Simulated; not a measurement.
# C₃H₆Zn: a spread of methods and bases

Aim: run C₃H₆Zn under a spread of inputs, and see what each costs and gives.

Computed with an electronic-structure code, Gaussian basis. Level: the settings change from run to run.

## (1) The geometry

The geometry comes from an earlier relaxation with PBE0-D4 in a triple-zeta def2 set; it is a stationary point, not always the lowest conformer.

10 atoms, charge 0, spin multiplicity 1.

Atoms are counted from 1 here; the program's logs count them from 0.

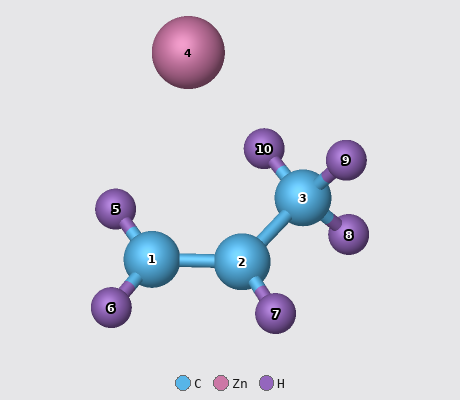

The structure; carbon blue, zinc pink, hydrogen purple; atoms are numbered from 1 in the order of the file.

As a file:

```
C    -0.9799    0.8587   -0.4428
C    -0.3280    0.2803    0.5569
C     0.2979   -1.0692    0.5023
Zn    2.4272    1.1247   -1.8584
H    -1.1121    0.3576   -1.3970
H    -1.4077    1.8496   -0.3443
H    -0.2222    0.8220    1.4950
H    -0.1076   -1.7235    1.2803
H     1.3775   -1.0060    0.6779
H     0.1381   -1.5456   -0.4668
```

## (2) B3LYP/aug-pcseg-2

This run has D4 dispersion, relativity set to scalar.

Input file in.yaml:

```yaml
crystal:
  periodic: [false, false, false]
  atoms:
    - {symbol: C, position_ang: [-0.979918, 0.858744, -0.442778]}
    - {symbol: C, position_ang: [-0.328026, 0.280320, 0.556946]}
    - {symbol: C, position_ang: [0.297899, -1.069164, 0.502296]}
    - {symbol: Zn, position_ang: [2.427189, 1.124665, -1.858423]}
    - {symbol: H, position_ang: [-1.112134, 0.357563, -1.396999]}
    - {symbol: H, position_ang: [-1.407680, 1.849620, -0.344318]}
    - {symbol: H, position_ang: [-0.222215, 0.822049, 1.495020]}
    - {symbol: H, position_ang: [-0.107617, -1.723465, 1.280262]}
    - {symbol: H, position_ang: [1.377491, -1.005983, 0.677902]}
    - {symbol: H, position_ang: [0.138113, -1.545648, -0.466810]}
basis:
  gaussian: {orbitals: aug-pcseg-2}
hamiltonian: {xc: {name: B3LYP}, dispersion: d4, pseudopotentials: {relativity: scalar}}
output: {forces: true}
```

Command:

```
dft run in.yaml --threads 4 --pin off --events-out ev --progress --plain --max-ram 10444MiB
```

Standard output, shortened:

```text
Functional definition: B3LYP
  name "B3LYP"
  cite "Stephens, Devlin, Chabalowski & Frisch, J. Phys. Chem. 98, 11623 (1994) doi:10.1021/j100096a001"
  cite "Becke, Phys. Rev. A 38, 3098 (1988) doi:10.1103/PhysRevA.38.3098"
  cite "Lee, Yang & Parr, Phys. Rev. B 37, 785 (1988) doi:10.1103/PhysRevB.37.785"
  cite "Vosko, Wilk & Nusair, Can. J. Phys. 58, 1200 (1980) doi:10.1139/p80-159"
[...]
1563 factors; their error is unknown
[...]
mean field -51994.01857968 eV, -1910.7449399918 hartree, gradient 2.4e-5 eV, S^2 0.000000; 0 other end points of the search recorded, 0 dependent functions left out
[...]
reference -51994.01891099 eV, -1910.7449521673 hartree; 27, 27 occupied and 330, 330 virtual orbitals, 1563 factors
Total energy: -51994.32291917 eV, -1910.7561242615 hartree
Relativity: scalar
Atom 0 at    -0.979918     0.858744    -0.442778 Å, force    -0.062049     0.061036    -0.084179 eV/Å
Atom 1 at    -0.328026     0.280320     0.556946 Å, force    -0.036835     0.168302     0.084718 eV/Å
Atom 2 at     0.297899    -1.069164     0.502296 Å, force     0.098416    -0.175873     0.001284 eV/Å
Atom 3 at     2.427189     1.124665    -1.858423 Å, force    -0.017155    -0.009885     0.013365 eV/Å
Atom 4 at    -1.112134     0.357563    -1.396999 Å, force     0.009222     0.057225     0.072729 eV/Å
Atom 5 at    -1.407680     1.849620    -0.344318 Å, force     0.027666    -0.082825    -0.021565 eV/Å
Atom 6 at    -0.222215     0.822049     1.495020 Å, force    -0.003320    -0.045104    -0.069669 eV/Å
Atom 7 at    -0.107617    -1.723465     1.280262 Å, force     0.028957     0.024535    -0.046241 eV/Å
Atom 8 at     1.377491    -1.005983     0.677902 Å, force    -0.062694    -0.016147    -0.013819 eV/Å
Atom 9 at     0.138113    -1.545648    -0.466810 Å, force     0.017794     0.018736     0.063377 eV/Å
Dipole moment:    -0.036322    -0.066176     0.094197 e Å
```

Wall time 11 s (4 threads, shared host); peak memory 1.4 GiB.

Largest force 0.202 eV/Å, dipole 0.58 D.

## (3) BLYP/ANO-RCC-VTZP

Options: coordinates scaled by 1.12, D4 dispersion, high accuracy.

Input file in.yaml:

```yaml
crystal:
  periodic: [false, false, false]
  atoms:
    - {symbol: C, position_ang: [-1.097508, 0.961793, -0.495911]}
    - {symbol: C, position_ang: [-0.367390, 0.313958, 0.623779]}
    - {symbol: C, position_ang: [0.333646, -1.197464, 0.562572]}
    - {symbol: Zn, position_ang: [2.718451, 1.259625, -2.081434]}
    - {symbol: H, position_ang: [-1.245590, 0.400471, -1.564639]}
    - {symbol: H, position_ang: [-1.576602, 2.071574, -0.385636]}
    - {symbol: H, position_ang: [-0.248881, 0.920695, 1.674423]}
    - {symbol: H, position_ang: [-0.120531, -1.930280, 1.433894]}
    - {symbol: H, position_ang: [1.542790, -1.126701, 0.759250]}
    - {symbol: H, position_ang: [0.154686, -1.731126, -0.522828]}
basis:
  gaussian: {orbitals: ANO-RCC-VTZP}
hamiltonian: {xc: {name: BLYP}, dispersion: d4}
accuracy: high
output: {forces: true}
```

Launched as before.

Standard output, shortened:

```text
Functional definition: BLYP
  name "BLYP"
  cite "Becke, Phys. Rev. A 38, 3098 (1988) doi:10.1103/PhysRevA.38.3098"
  cite "Lee, Yang & Parr, Phys. Rev. B 37, 785 (1988) doi:10.1103/PhysRevB.37.785"
[...]
4396 factors; integrals over basis functions are off by at most 3.9e-9 eV
[...]
mean field -52080.48301465 eV, -1913.9224493690 hartree, gradient 4.8e-8 eV, S^2 0.000000; 0 other end points of the search recorded, 0 dependent functions left out
[...]
reference -52080.48308076 eV, -1913.9224517985 hartree; 27, 27 occupied and 206, 206 virtual orbitals, 4396 factors
Total energy: -52080.82528382 eV, -1913.9350275292 hartree
Relativity: scalar
Atom 0 at    -1.097508     0.961793    -0.495911 Å, force     1.312549    -1.257353     1.877994 eV/Å
Atom 1 at    -0.367390     0.313958     0.623779 Å, force    -1.197294     1.196115    -1.823607 eV/Å
Atom 2 at     0.333646    -1.197464     0.562572 Å, force     0.049925    -0.058536    -0.044353 eV/Å
Atom 3 at     2.718451     1.259625    -2.081434 Å, force    -0.047546    -0.019995     0.035233 eV/Å
Atom 4 at    -1.245590     0.400471    -1.564639 Å, force     0.413319     1.340814     2.684188 eV/Å
Atom 5 at    -1.576602     2.071574    -0.385636 Å, force     1.227721    -2.772340    -0.184674 eV/Å
Atom 6 at    -0.248881     0.920695     1.674423 Å, force    -0.291739    -1.494863    -2.597995 eV/Å
Atom 7 at    -0.120531    -1.930280     1.433894 Å, force     0.983947     1.781578    -2.016482 eV/Å
Atom 8 at     1.542790    -1.126701     0.759250 Å, force    -2.824970    -0.057880    -0.472811 eV/Å
Atom 9 at     0.154686    -1.731126    -0.522828 Å, force     0.374088     1.342461     2.542509 eV/Å
Dipole moment:    -0.014746    -0.057037     0.065213 e Å
```

It took 2.4 min on 4 threads, shared host; peak memory 1.8 GiB.

Largest force 3.038 eV/Å, dipole 0.42 D.

## (4) PBE0/ANO-RCC-VTZP

Set apart from the defaults: atoms shaken by 0.03 Å, relativity set to scalar.

Input file in.yaml:

```yaml
crystal:
  periodic: [false, false, false]
  atoms:
    - {symbol: C, position_ang: [-0.941858, 0.900267, -0.468829]}
    - {symbol: C, position_ang: [-0.353529, 0.240317, 0.534297]}
    - {symbol: C, position_ang: [0.270218, -1.055083, 0.477646]}
    - {symbol: Zn, position_ang: [2.465545, 1.133169, -1.875964]}
    - {symbol: H, position_ang: [-1.102254, 0.370962, -1.363692]}
    - {symbol: H, position_ang: [-1.402195, 1.879574, -0.368175]}
    - {symbol: H, position_ang: [-0.212120, 0.834494, 1.496121]}
    - {symbol: H, position_ang: [-0.096885, -1.685147, 1.293818]}
    - {symbol: H, position_ang: [1.414703, -0.962400, 0.691687]}
    - {symbol: H, position_ang: [0.155480, -1.534874, -0.476644]}
basis:
  gaussian: {orbitals: ANO-RCC-VTZP}
hamiltonian: {xc: {name: PBE0}, pseudopotentials: {relativity: scalar}}
```

Same command.

Standard output:

```text
Functional definition: PBE0
  name "PBE0"
  cite "Adamo & Barone, J. Chem. Phys. 110, 6158 (1999) doi:10.1063/1.478522"
  cite "Perdew, Burke & Ernzerhof, Phys. Rev. Lett. 77, 3865 (1996) doi:10.1103/PhysRevLett.77.3865"
  parent pbe
  parameter a = 0.25
  parameter kappa = 0.804
  parameter beta = 0.06672455060314922
  exchange = (1 - a)*pbe_x(kappa = kappa, mu = beta*pi^2/3) + a*exact_x
  correlation = pbe_c(beta = beta)
1653 factors; their error is unknown
mean field evaluation 1: about -52058.9748 eV, gradient 6.5e1 eV
mean field evaluation 2: about -52042.9324 eV, gradient 9.9e1 eV
mean field evaluation 4: about -52069.2158 eV, gradient 1.0e1 eV
mean field evaluation 8: about -52069.3395 eV, gradient 1.7e-1 eV
mean field evaluation 16: about -52069.4494 eV, gradient 2.8e-4 eV
mean field -52069.44940892 eV, -1913.5169718375 hartree, gradient 3.1e-5 eV, S^2 0.000000; 0 other end points of the search recorded, 0 dependent functions left out
reference -52069.44945518 eV, -1913.5169735376 hartree; 27, 27 occupied and 206, 206 virtual orbitals, 1653 factors
Total energy: -52069.44945518 eV, -1913.5169735376 hartree
Relativity: scalar
```

Run time: 5.5 s. Hardware: 4 threads, shared host; peak memory 0.59 GiB.

## (5) CAM-B3LYP/6-31G

Options: charge +1, multiplicity 2, D3(BJ) dispersion.

Input file in.yaml:

```yaml
crystal:
  periodic: [false, false, false]
  atoms:
    - {symbol: C, position_ang: [-0.979918, 0.858744, -0.442778]}
    - {symbol: C, position_ang: [-0.328026, 0.280320, 0.556946]}
    - {symbol: C, position_ang: [0.297899, -1.069164, 0.502296]}
    - {symbol: Zn, position_ang: [2.427189, 1.124665, -1.858423]}
    - {symbol: H, position_ang: [-1.112134, 0.357563, -1.396999]}
    - {symbol: H, position_ang: [-1.407680, 1.849620, -0.344318]}
    - {symbol: H, position_ang: [-0.222215, 0.822049, 1.495020]}
    - {symbol: H, position_ang: [-0.107617, -1.723465, 1.280262]}
    - {symbol: H, position_ang: [1.377491, -1.005983, 0.677902]}
    - {symbol: H, position_ang: [0.138113, -1.545648, -0.466810]}
basis:
  gaussian: {orbitals: 6-31G}
total_charge: 1
magnetization: {spin_polarized: true, initial_magnetization: 1}
hamiltonian: {xc: {name: CAM-B3LYP}, dispersion: d3bj}
```

Same command.

Standard output, shortened:

```text
Functional definition: CAM-B3LYP
  name "CAM-B3LYP"
  cite "Yanai, Tew & Handy, Chem. Phys. Lett. 393, 51 (2004) doi:10.1016/j.cplett.2004.06.011"
  cite "Iikura, Tsuneda, Yanai & Hirao, J. Chem. Phys. 115, 3540 (2001) doi:10.1063/1.1383587"
  cite "Becke, Phys. Rev. A 38, 3098 (1988) doi:10.1103/PhysRevA.38.3098"
  cite "Lee, Yang & Parr, Phys. Rev. B 37, 785 (1988) doi:10.1103/PhysRevB.37.785"
  cite "Vosko, Wilk & Nusair, Can. J. Phys. 58, 1200 (1980) doi:10.1139/p80-159"
[...]
  # Exact exchange under (alpha + beta erf(omega r))/r, Becke's under what is left of 1/r.
[...]
860 factors; integrals over basis functions are off by at most 2.5e-4 eV
277 factors; integrals over basis functions are off by at most 4.8e-4 eV
[...]
mean field -51610.25429625 eV, -1896.6418627005 hartree, gradient 5.9e-5 eV, S^2 0.754737; 0 other end points of the search recorded, 0 dependent functions left out
reference -51610.25441061 eV, -1896.6418669032 hartree; 27, 26 occupied and 41, 42 virtual orbitals, 860 factors
Total energy: -51610.41775079 eV, -1896.6478695440 hartree
```

Wall time 1.8 s (4 threads, shared host).

⟨S²⟩ 0.755.

## (6) PBE0-DH/cc-pVTZ

Options: atoms shaken by 0.15 Å, the search for lower states set to full.

Input file in.yaml:

```yaml
crystal:
  periodic: [false, false, false]
  atoms:
    - {symbol: C, position_ang: [-0.868682, 0.774672, -0.197098]}
    - {symbol: C, position_ang: [-0.139653, 0.262486, 0.391158]}
    - {symbol: C, position_ang: [-0.028641, -0.950986, 0.368602]}
    - {symbol: Zn, position_ang: [2.404258, 1.040329, -1.626371]}
    - {symbol: H, position_ang: [-1.205553, 0.559013, -1.596787]}
    - {symbol: H, position_ang: [-1.509429, 1.888923, -0.263042]}
    - {symbol: H, position_ang: [-0.417126, 0.846041, 1.431316]}
    - {symbol: H, position_ang: [0.041001, -1.717169, 1.286601]}
    - {symbol: H, position_ang: [1.169187, -0.804209, 0.616522]}
    - {symbol: H, position_ang: [0.129772, -1.499106, -0.481815]}
basis:
  gaussian: {orbitals: cc-pVTZ}
hamiltonian: {xc: {name: PBE0-DH}}
scf: {lower_state_search: full}
```

Launched as before.

Standard output, shortened:

```text
Functional definition: PBE0-DH
  name "PBE0-DH"
  cite "Brémond & Adamo, J. Chem. Phys. 135, 024106 (2011) doi:10.1063/1.3604569"
  cite "Perdew, Burke & Ernzerhof, Phys. Rev. Lett. 77, 3865 (1996) doi:10.1103/PhysRevLett.77.3865"
[...]
1471 factors; integrals over basis functions are off by at most 1.1e-3 eV
[...]
mean field -51602.45371226 eV, -1896.3551965261 hartree, gradient 3.7e-6 eV, S^2 0.000000; 2 other end points of the search recorded, 0 dependent functions left out
8 core orbitals not correlated: weight in the atoms' cores, before any rotation towards them, 1.000 or more for the frozen orbitals, at most 0.000 for the correlated occupied ones
reference -51602.45373653 eV, -1896.3551974179 hartree; 19, 19 occupied and 215, 215 virtual orbitals, 1471 factors
second order -45.68342741 eV of doubles, -0.00000000 eV of singles
Total energy: -51608.16416495 eV, -1896.5650517919 hartree
```

Run time: 10 s. Hardware: 4 threads, shared host; peak memory 0.69 GiB.

(Continued in part 2 of 2.)
